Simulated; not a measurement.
# Geometry relaxation, with input and output: Zn$_{8}$Sn$_{8}$O$_{23}$ (charge +1) (part 1 of 3)

Zn$_{8}$Sn$_{8}$O$_{23}$ (defect cell, 39 atoms in the cell, total charge +1), computed with DFT PBE, scalar-relativistic, plane waves, PAW, spin-polarised.

The structure derives from a Materials Project entry. It belongs to a series of runs on one base structure; here: O vacancy (site f), charge +1, atoms relaxed at the host's cell, started again with a moment of 3 μB.

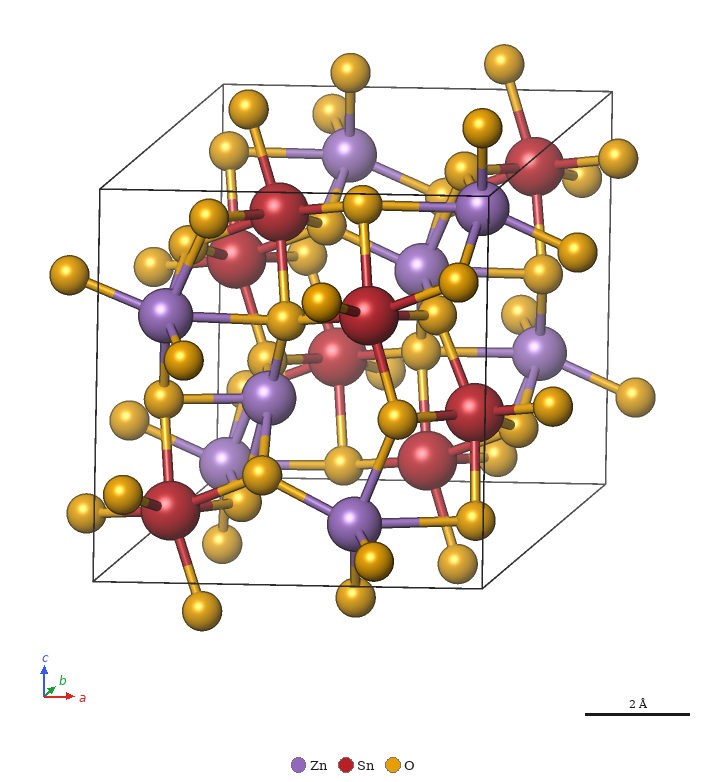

*The structure as given in the input (ball-and-stick view of the cell of the calculation, seen slightly off an axis; bonded neighbours outside the cell are drawn too).*

### Key numbers

| quantity | value |
| --- | --- |
| outcome | converged |
| electrons treated | 345 |
| free energy | −87805.5791 eV |
| Fermi energy | 9.716 eV |
| gap on the k-point mesh | 0.39 eV |
| net moment of the cell | 1.00 μB |
| integrated absolute moment | 1.06 μB |
| final volume | 475.72 Å³ |
| largest force (length of the vector) at the end | 0.005 eV/Å |
| hardware | 4 threads of Intel Xeon (Sapphire Rapids), 32 GiB of memory available, shared host |
| wall time | 70 s (CPU time 4.4 min) |
| peak memory | 2.4 GiB |

### Input file
```yaml
crystal:
  lattice:
    - [-5.3716179633, -3.1013050771, 4.7593783794]
    - [5.3716179633, -3.1013050771, 4.7593783794]
    - [0.0, 6.2026101541, 4.7593783794]
  atoms:
    - { symbol: Zn, position: [0.3315606184, 0.3569877751, 0.3781098363], spin: 0.75 }
    - { symbol: Zn, position: [0.864846298, 0.8692404183, 0.365889065] }
    - { symbol: Zn, position: [0.8677908558, 0.3675954006, 0.8687967768] }
    - { symbol: Zn, position: [0.3690629169, 0.8643261079, 0.8631445313] }
    - { symbol: Zn, position: [0.6327042469, 0.635461655, 0.6345040666] }
    - { symbol: Zn, position: [0.1348501024, 0.1274068982, 0.645796159] }
    - { symbol: Zn, position: [0.13841814, 0.6388092287, 0.1305566626] }
    - { symbol: Zn, position: [0.6330028211, 0.1161420652, 0.1271028714], spin: 0.75 }
    - { symbol: Sn, position: [0.150501165, 0.1446982748, 0.1450292006] }
    - { symbol: Sn, position: [0.6512575399, 0.6471396825, 0.1474841165], spin: 0.75 }
    - { symbol: Sn, position: [0.6490480869, 0.1538956823, 0.6484303176] }
    - { symbol: Sn, position: [0.1504268421, 0.6516685282, 0.6511554804] }
    - { symbol: Sn, position: [0.8499358289, 0.8507232029, 0.8456539811] }
    - { symbol: Sn, position: [0.3509981162, 0.3536129036, 0.8528740913] }
    - { symbol: Sn, position: [0.352124833, 0.8505502508, 0.351274677] }
    - { symbol: Sn, position: [0.8639875356, 0.3488819748, 0.352815404], spin: 0.75 }
    - { symbol: O, position: [0.1031567977, 0.9036774034, 0.2484338093] }
    - { symbol: O, position: [0.1030464043, 0.4066481058, 0.7503699862] }
    - { symbol: O, position: [0.6035294784, 0.9092463256, 0.7462045183] }
    - { symbol: O, position: [0.2499899706, 0.6017050229, 0.4063995507] }
    - { symbol: O, position: [0.7401326847, 0.1136041591, 0.396157127] }
    - { symbol: O, position: [0.7479683537, 0.6025694674, 0.8978091451] }
    - { symbol: O, position: [0.2492903672, 0.1035105685, 0.9017055564] }
    - { symbol: O, position: [0.4054953035, 0.252205504, 0.604197478] }
    - { symbol: O, position: [0.9069725542, 0.7519044433, 0.5991669356] }
    - { symbol: O, position: [0.9025474208, 0.2486415129, 0.1055852957] }
    - { symbol: O, position: [0.4040175147, 0.7511423152, 0.1028234968] }
    - { symbol: O, position: [0.3973597626, 0.5976677493, 0.7549308178] }
    - { symbol: O, position: [0.8947936982, 0.0990171, 0.752053114] }
    - { symbol: O, position: [0.9015909965, 0.5907860919, 0.2509128172] }
    - { symbol: O, position: [0.3989862193, 0.0986982031, 0.2518352355] }
    - { symbol: O, position: [0.5975980898, 0.7518430997, 0.3970859649] }
    - { symbol: O, position: [0.0983666676, 0.2415996832, 0.4017929134] }
    - { symbol: O, position: [0.0942681211, 0.7550885801, 0.8963287274] }
    - { symbol: O, position: [0.5959467747, 0.2548779413, 0.902540317] }
    - { symbol: O, position: [0.7466333408, 0.4004263356, 0.5855722015] }
    - { symbol: O, position: [0.2550833553, 0.8970646063, 0.59535674] }
    - { symbol: O, position: [0.2548696513, 0.3956061046, 0.1018683063] }
    - { symbol: O, position: [0.7552161733, 0.8901647044, 0.0942426919] }
  host:
    lattice:
      - [2.6858089816, 1.5506525385, 4.7593783794]
      - [-2.6858089816, 1.5506525385, 4.7593783794]
      - [0.0, -3.1013050771, 4.7593783794]
    atoms:
      - { symbol: Zn, position: [0.3663585562, 0.3663585562, 0.3663585562] }
      - { symbol: Zn, position: [0.6336414438, 0.6336414438, 0.6336414438] }
      - { symbol: Sn, position: [0.1501688642, 0.1501688642, 0.1501688642] }
      - { symbol: Sn, position: [0.8498311358, 0.8498311358, 0.8498311358] }
      - { symbol: O, position: [0.0505505877, 0.4454694456, 0.7597792598] }
      - { symbol: O, position: [0.7597792598, 0.0505505877, 0.4454694456] }
      - { symbol: O, position: [0.4454694456, 0.7597792598, 0.0505505877] }
      - { symbol: O, position: [0.9494494123, 0.5545305544, 0.2402207402] }
      - { symbol: O, position: [0.5545305544, 0.2402207402, 0.9494494123] }
      - { symbol: O, position: [0.2402207402, 0.9494494123, 0.5545305544] }
total_charge: 1
basis:
  ecutwfc: 420
  xc_grid: 2
kpoints:
  mp_grid: { grid: [2, 2, 2], shift: [0.5, 0.5, 0.5] }
hamiltonian:
  xc: pbe
scf:
  occupations: { method: gaussian, width: 0.01 }
output:
  forces: true
  stress: false
  eigenvalues: true
  populations: true
  charged_corrections:
    defect_position: [0.60262435, 0.40516492, 0.24801002]
    epsilon: [[13.6397, 0.0, 0.0], [0.0, 13.6397, 0.0], [0.0, 0.0, 22.4588]]
  write_density: true
  write_potential: true
  elf: true
  volumetric_format: npy
magnetization:
  spin_polarized: true
relax:
  adjacent_minimum: "off"
  f_tol: 0.025
  max_steps: 45
```

Command:
```bash
dft run input.yaml --threads 4 --pin off --max-ram 10240MiB --backend cpu --events-out ev --progress --plain --runs-dir out
```

### The program's output
```
Engine: dft, x86_64-unknown-linux-gnu
Pseudopotentials: kind: paw
Pseudopotential: Zn, paw, valence charge 12, recommended cutoff 420 eV (normal), Zn.paw
Pseudopotential: Sn, paw, valence charge 14, recommended cutoff 420 eV (normal), Sn.paw
Pseudopotential: O, paw, valence charge 6, recommended cutoff 420 eV (normal), O.paw
Functional definition: PBE
  parameter kappa = 0.804
  parameter beta = 0.06672455060314922
  exchange = pbe_x(kappa = kappa, mu = beta*pi^2/3)
  correlation = pbe_c(beta = beta)
Crystal: 39 atoms, lattice volume = 475.720 Å³
Basis set: ecut = 420 eV, 9237 PW (Γ), exchange–correlation on 108×108×108 points (8 copies of the dense FFT grid, shifted against one another)
Bands: 213, of which v1, the nominal top of the filled ones, is band 173 counted from 1 (172 counted from 0)
Symmetry: 1 space group operations
Space group: P1 (ITA 1), of the structure as read, at distance tolerance 7.8e-5 Å
Magnetic group: BNS 1.1 (UNI 1), of the structure as read, at distance tolerance 7.8e-5 Å
k-points: 4 of 8 (time reversal used)
Non-local potential: Zn, projectors of the file, l = 0: 2, l = 1: 2, l = 2: 3, l = 3: 1
Non-local potential: Sn, projectors of the file, l = 0: 2, l = 1: 2, l = 2: 2, l = 3: 2
Non-local potential: O, projectors of the file, l = 0: 2, l = 1: 2, l = 2: 1
PAW form: soft (Blöchl's): semilocal exchange-correlation on the pseudo side does not see the compensation charge
PAW one-centre angular grid: Zn, 590 points (default); XC on 64 Gauss nodes
PAW one-centre angular grid: Sn, 590 points (default); XC on 64 Gauss nodes
PAW one-centre angular grid: O, 110 points (default); XC on 64 Gauss nodes
Initial density: superposition of atomic densities (chi_scale 0.1, normalization cell, long waves kept (reshape's long-wave potential 0.17 eV rms))
Starting moments: Σ|m| = 3 μB on 4 of 39 sites
Initial wavefunctions: pseudopotential atomic-orbital guess
Functional: x = pbe(κ = 0.804, μ = 0.2195149727645171), c = pbe(β = 0.06672455060314922)
SCF iter   1: F=—  HF=-87814.572355 eV  |F-HF|=—  |Δ(HF+E_count)|=         —  Δρ=6.40e-2 (↑4.52e-2 ↓6.40e-2)  dr2=2.71e1  dr2_m=2.97e0  M=0.739 μB ∫|m|=0.777 μB  β_m=0.30  ethr=3.10e-3  ⟨swp⟩=6.0  Hψ=6998  notcnv=0  defer=39
preconditioner: auto → Kerker (q_TF=auto, 2.586 Å⁻¹)  [metal: Δε(μ)=0.000 eV  Ē_g=17.310 eV  σ=0.010 eV  W_gap=0.03  n_scr=140 (ndim 8)  ℏωp=31.6 eV  f_vac=0.003  D(μ)=29.64/eV (n_scr^D=286)]
spin=Collinear: Kerker preconditioning applied to the charge; magnetization (m = ρ↑ − ρ↓) channel mixes plain (no charge-response kernel on spin).
SCF iter   2: F=—  HF=-87809.247842 eV  |F-HF|=—  |Δ(HF+E_count)|=    5.32e0  Δρ=4.15e-2 (↑2.95e-2 ↓4.15e-2)  dr2=1.17e1  dr2_m=1.48e0  M=1.000 μB ∫|m|=1.023 μB  β_m=0.30  ethr=3.10e-3  ⟨swp⟩=2.0  Hψ=2886  notcnv=0  defer=274
preconditioner: auto → Resta (q_TF=auto, 2.586 Å⁻¹)  ε∞=4.5  [insulator: Δε(μ)=0.055 eV  Ē_g=16.951 eV  σ=0.010 eV  W_gap=1.00  n_scr=140 (ndim 8)  ℏωp=31.6 eV  f_vac=0.002  D(μ)=0.01/eV (n_scr^D=0)  ε∞_Penn≈4.5]
spin=Collinear: Resta preconditioning applied to the charge; magnetization (m = ρ↑ − ρ↓) channel mixes plain (no charge-response kernel on spin).
SCF iter   3: F=—  HF=-87805.783024 eV  |F-HF|=—  |Δ(HF+E_count)|=    3.46e0  Δρ=1.63e-2 (↑1.51e-2 ↓1.63e-2)  dr2=1.05e0  dr2_m=7.35e-1  M=1.000 μB ∫|m|=1.021 μB  β_m=0.30  ethr=3.10e-3  ⟨swp⟩=2.0  Hψ=2556  notcnv=0  defer=274
SCF iter   4: F=—  HF=-87805.453500 eV  |F-HF|=—  |Δ(HF+E_count)|=   3.30e-1  Δρ=1.01e-2 (↑1.01e-2 ↓9.36e-3)  dr2=1.37e-1  dr2_m=3.72e-1  M=1.000 μB ∫|m|=1.023 μB  β_m=0.30  ethr=3.03e-4  ⟨swp⟩=2.0  Hψ=3265  notcnv=0  defer=274
SCF iter   5: F=—  HF=-87805.504529 eV  |F-HF|=—  |Δ(HF+E_count)|=   5.10e-2  Δρ=8.26e-3 (↑8.26e-3 ↓6.17e-3)  dr2=8.90e-2  dr2_m=1.87e-1  M=1.000 μB ∫|m|=1.026 μB  β_m=0.30  ethr=3.96e-5  ⟨swp⟩=2.1  Hψ=2317  notcnv=0  defer=274
SCF iter   6: F=—  HF=-87805.552904 eV  |F-HF|=—  |Δ(HF+E_count)|=   4.84e-2  Δρ=5.36e-3 (↑5.36e-3 ↓4.38e-3)  dr2=2.84e-2  dr2_m=9.50e-2  M=1.000 μB ∫|m|=1.031 μB  β_m=0.30  ethr=2.58e-5  ⟨swp⟩=3.2  Hψ=3132  notcnv=0  defer=269
SCF iter   7: F=—  HF=-87805.564379 eV  |F-HF|=—  |Δ(HF+E_count)|=   1.15e-2  Δρ=3.44e-3 (↑3.44e-3 ↓3.27e-3)  dr2=3.62e-3  dr2_m=4.82e-2  M=1.000 μB ∫|m|=1.035 μB  β_m=0.30  ethr=8.22e-6  ⟨swp⟩=2.0  Hψ=2366  notcnv=0  defer=269
Mixer restart at iter 7: flushing history
spin-set hold released at iteration 7 (site moments contracting): the magnetisation degrees of freedom join the quasi-Newton model from the next iteration; the mixer history was flushed
SCF iter   8: F=—  HF=-87805.570566 eV  |F-HF|=—  |Δ(HF+E_count)|=   6.19e-3  Δρ=2.44e-3 (↑2.44e-3 ↓2.35e-3)  dr2=1.85e-3  dr2_m=2.46e-2  M=1.000 μB ∫|m|=1.039 μB  β_m=0.65  ethr=1.05e-6  ⟨swp⟩=2.0  Hψ=2343  notcnv=0  defer=269
SCF iter   9: F=—  HF=-87805.578895 eV  |F-HF|=—  |Δ(HF+E_count)|=   8.33e-3  Δρ=1.44e-4 (↑1.37e-4 ↓1.44e-4)  dr2=1.83e-4  dr2_m=3.73e-5  M=1.000 μB ∫|m|=1.054 μB  β_m=0.82  ethr=5.36e-7  ⟨swp⟩=3.0  Hψ=2979  notcnv=0  defer=269
SCF iter  10: F=—  HF=-87805.579073 eV  |F-HF|=—  |Δ(HF+E_count)|=   1.78e-4  Δρ=8.40e-5 (↑8.40e-5 ↓6.38e-5)  dr2=9.06e-5  dr2_m=3.95e-6  M=1.000 μB ∫|m|=1.057 μB  β_m=0.83  ethr=5.31e-8  ⟨swp⟩=2.0  Hψ=2488  notcnv=0  defer=269
SCF iter  11: F=—  HF=-87805.579089 eV  |F-HF|=—  |Δ(HF+E_count)|=   1.53e-5  Δρ=5.52e-5 (↑4.59e-5 ↓5.52e-5)  dr2=4.32e-5  dr2_m=4.94e-7  M=1.000 μB ∫|m|=1.057 μB  β_m=0.72  ethr=2.63e-8  ⟨swp⟩=2.0  Hψ=2491  notcnv=0  defer=269
SCF iter  12: F=—  HF=-87805.579087 eV  |F-HF|=—  |Δ(HF+E_count)|=   1.18e-6  Δρ=1.48e-5 (↑1.41e-5 ↓1.48e-5)  dr2=4.33e-6  dr2_m=8.25e-8  M=1.000 μB ∫|m|=1.058 μB  β_m=0.86  ethr=4.53e-9  ⟨swp⟩=16.0  Hψ=15596  notcnv=0
SCF iter  13: F=-87805.579088 eV  HF=-87805.579090 eV  |F-HF|=2.07e-6  |Δ(HF+E_count)|=   2.78e-6  Δρ=1.42e-5 (↑1.31e-5 ↓1.42e-5)  dr2=2.99e-6  dr2_m=4.96e-9  M=1.000 μB ∫|m|=1.058 μB  ethr=1.26e-9  ⟨swp⟩=10.8  Hψ=12030  notcnv=0
SCF 1 converged in 13 iterations: F = -87805.579088 eV  dr2 = 2.99e-6
  greatest PAW one-centre occupation: 0.996 electrons in one spin orbital (limit 2), on the Sn atom at site 12 (counted from 0), in its partial waves of l = 2
relax step   1: F+E_penalty+E_count = -87805.57908818 eV  Δ(F+E_penalty+E_count) = +0.000e0 eV  max|allowed force component| = 3.833e-3 eV/Å  Δτ_max = 0.0000 Å  (13 SCF iters, dr2 threshold 1.56e-5 eV, accepted)
Initial density: handed on by an earlier stage of this run
Starting moments: Σ|m| = 3 μB on 4 of 39 sites; this step starts from the density that it was given
Initial wavefunctions: those handed on with the density
iter 1 solved again at ethr=8.70e-10 eV; its pass at ethr=3.10e-3 eV (dr2=3.00e-6 eV) is discarded
SCF iter   1: F=—  HF=-87805.579090 eV  |F-HF|=—  |Δ(HF+E_count)|=         —  Δρ=1.42e-5 (↑1.31e-5 ↓1.42e-5)  dr2=2.99e-6  dr2_m=4.97e-9  M=1.000 μB ∫|m|=1.058 μB  β_m=0.30  ethr=8.70e-10  ⟨swp⟩=1.0  Hψ=3984  notcnv=0
preconditioner: auto → Resta (q_TF=auto, 2.586 Å⁻¹)  ε∞=4.7  [insulator: Δε(μ)=0.390 eV  Ē_g=16.336 eV  σ=0.010 eV  W_gap=1.00  n_scr=140 (ndim 8)  ℏωp=31.6 eV  f_vac=0.028  D(μ)=0.00/eV (n_scr^D=0)  ε∞_Penn≈4.7]
spin=Collinear: Resta preconditioning applied to the charge; magnetization (m = ρ↑ − ρ↓) channel mixes plain (no charge-response kernel on spin).
SCF iter   2: F=—  HF=-87805.579090 eV  |F-HF|=—  |Δ(HF+E_count)|=   4.40e-7  Δρ=4.85e-6 (↑4.30e-6 ↓4.85e-6)  dr2=4.39e-7  dr2_m=2.30e-9  M=1.000 μB ∫|m|=1.058 μB  β_m=0.36  ethr=8.67e-10  ⟨swp⟩=2.0  Hψ=1954  notcnv=0
SCF iter   3: F=—  HF=-87805.579090 eV  |F-HF|=—  |Δ(HF+E_count)|=   1.17e-7  Δρ=2.24e-6 (↑2.16e-6 ↓2.24e-6)  dr2=1.62e-7  dr2_m=1.08e-9  M=1.000 μB ∫|m|=1.058 μB  β_m=0.68  ethr=2.90e-11  ⟨swp⟩=8.0  Hψ=9963  notcnv=0
SCF iter   4: F=-87805.579090 eV  HF=-87805.579090 eV  |F-HF|=1.75e-9  |Δ(HF+E_count)|=   1.75e-7  Δρ=1.71e-6 (↑1.61e-6 ↓1.71e-6)  dr2=5.59e-8  dr2_m=1.12e-10  M=1.000 μB ∫|m|=1.058 μB  ethr=2.90e-11  ⟨swp⟩=8.9  Hψ=10171  notcnv=0
SCF 2 converged in 4 iterations: F = -87805.579090 eV  dr2 = 5.59e-8
relax step   2: F+E_penalty+E_count = -87805.57909011 eV  Δ(F+E_penalty+E_count) = -1.924e-6 eV  max|allowed force component| = 3.892e-3 eV/Å  Δτ_max = 0.0000 Å  (4 SCF iters, accepted)
```

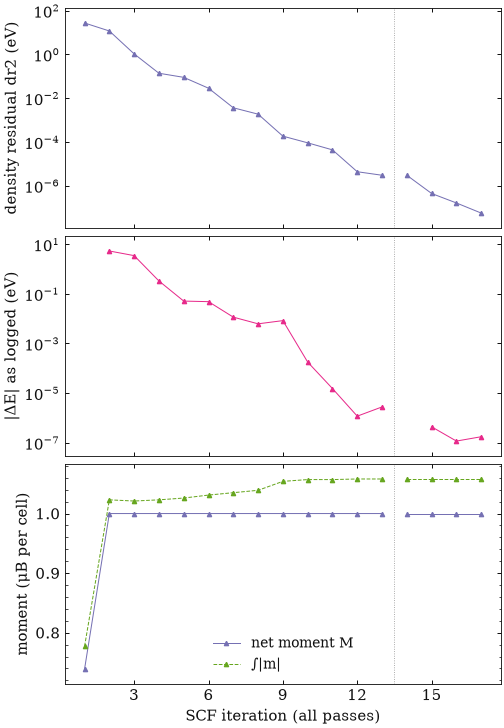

*Convergence of the self-consistent field: density residual dr2, size of the energy change and magnetic moment against the SCF iteration. The dotted lines part the SCF passes of the relaxation: geometry steps, rejected trials and re-solves on a re-selected basis.*

The passes take 13 and 4 iterations. The net moment goes from 0.7 to 1.0 μB per cell.

```
SCF converged after 4 iterations
Magnetization: 1.0000 μB (173.0000 up, 172.0000 down)
Absolute magnetization: 1.0586 μB (∫|ρ↑−ρ↓|, with the PAW one-centre terms)
Spin contamination: 0.0020 ħ² per cell (⟨S²⟩ above its minimum at these occupations)
Per-site moments (μB) at R_I (Å): [(0.00467511113582556, 0.8261645112451423), (0.0023863258229875864, 0.8375560084551137), (0.0013700559493127794, 0.838741223571744), (0.002759064594403001, 0.8421713535651367), (0.0024146399965619286, 0.8427412609304058), (0.0005516990479401928, 0.8366222274313125), (0.00602871490449661, 0.8401797864998672), (0.0020118454245881125, 0.8182632137804059), (0.0015800963299665604, 0.8449324623359328), (0.05307511094497929, 0.8637980498930398), (0.0008271219479831796, 0.8470249465565571), (0.0006333353775149265, 0.8540167345018626), (0.0009861612896396794, 0.8510763535773557), (0.0005937069048485315, 0.8495339340959484), (0.0008922870292234433, 0.8488189998780845), (0.006562970941737907, 0.8330715639014834), (0.010956339009531742, 0.8469419256230953), (0.004505051887507446, 0.842778244310601), (0.007748374928840472, 0.8421713535651367), (0.012592861045421358, 0.8261645112451423), (0.016187632514117107, 0.8636711667777038), (0.06251827045156387, 0.838741223571744), (0.008178643693476737, 0.8449324623359328), (0.006928591807890835, 0.8279912390214343), (0.011844917934516922, 0.8375560084551137), (0.01818314488681088, 0.8455210831493991), (0.05969595567002766, 0.8467755920660707), (0.0035942178930221114, 0.8449014808794957), (0.0037891657747385257, 0.8366222274313125), (0.10710081336066618, 0.8419000672198187), (0.00882770474312332, 0.8383589709045938), (0.06377671419769154, 0.8442570873290566), (0.0014495141598351443, 0.8330715639014834), (0.00714866706023634, 0.8401797864998672), (0.010057334750878699, 0.8405002808518516), (0.022170617358134175, 0.8423166581816743), (0.004880601000308139, 0.8383973442750758), (0.013634178194533088, 0.8579538226466668), (-0.0008208564568939995, 0.8182632137804059)]
Free energy (F): -87805.579090 eV
Harris-Foulkes:  -87805.579090 eV  (|F-HF|=1.75e-9)
Internal energy: -87805.579090 eV  (E = F + TS)
E sigma→0 (E₀):  -87805.579090 eV
Fermi energy:    9.715987 eV
```
